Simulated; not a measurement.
# CaC₂: reading a Seebeck plot

CaC₂ in the trigonal space group R3̄m, a = 3.769 Å and c = 11.566 Å. Bands from Quantum ESPRESSO (LDA, 12 × 12 × 12 k-points) were interpolated to a fine mesh. The Boltzmann equation is solved for rigid bands with a constant relaxation time τ. The cell was relaxed with the same functional.

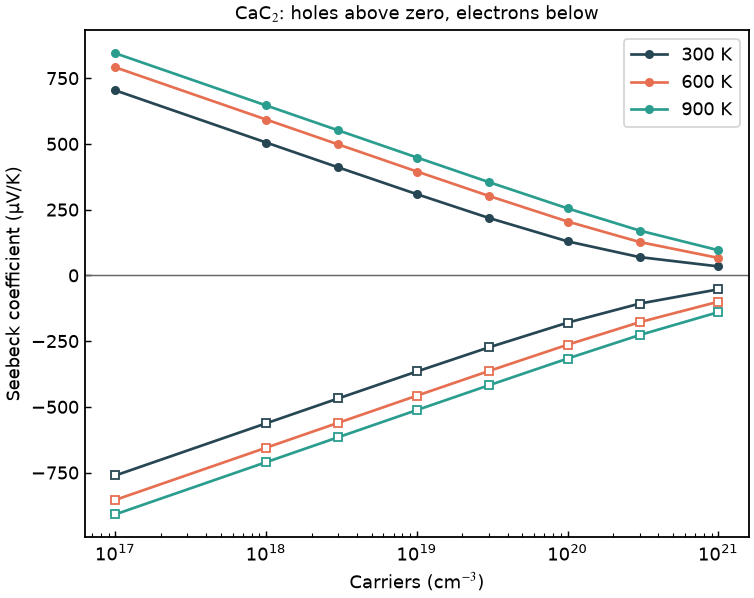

## Read from the plot

1. Which carriers give the larger |S| at 300 K and 10²⁰ cm⁻³?
2. What is S of holes at 10¹⁹ cm⁻³ and 300 K?
3. What does heating to 900 K do to it?
4. Why does |S| fall with doping?

## Answers

1. Electrons: 180 µV/K against 129 µV/K.
2. About 309 µV/K.
3. |S| rises to 448 µV/K.
4. More carriers bring the Fermi level closer to the band of the holes or into it, so that each carries less energy relative to the Fermi level.

Whether CaC₂ takes this structure at room conditions isn't tested here.

Values given without a source come from calculations.

Measured cost of this study's runs, whether or not they are used above (Quantum ESPRESSO's pw.x, LDA, CaC2, 3 atoms, cutoff 82 Ry), all on 4 MPI ranks of Arm Neoverse V1, shared host:

| run | k-mesh | dense mesh | runs | wall time |
| --- | --- | --- | --- | --- |
| SCF | 6×6×6 | – | 2 | 12 to 15 s each |
| cell relaxation | 6×6×6 | – | 1 | 1.7 min |
| states at fixed density | 12×12×12 | 12×12×12 | 1 | 69 s |
| bands at fixed density | – | – | 2 | 20 to 55 s each |

Each time is that of one step. Some steps read the files of earlier runs, which need not all be listed here.

[This study's Quantum ESPRESSO runs used version 7.5.]
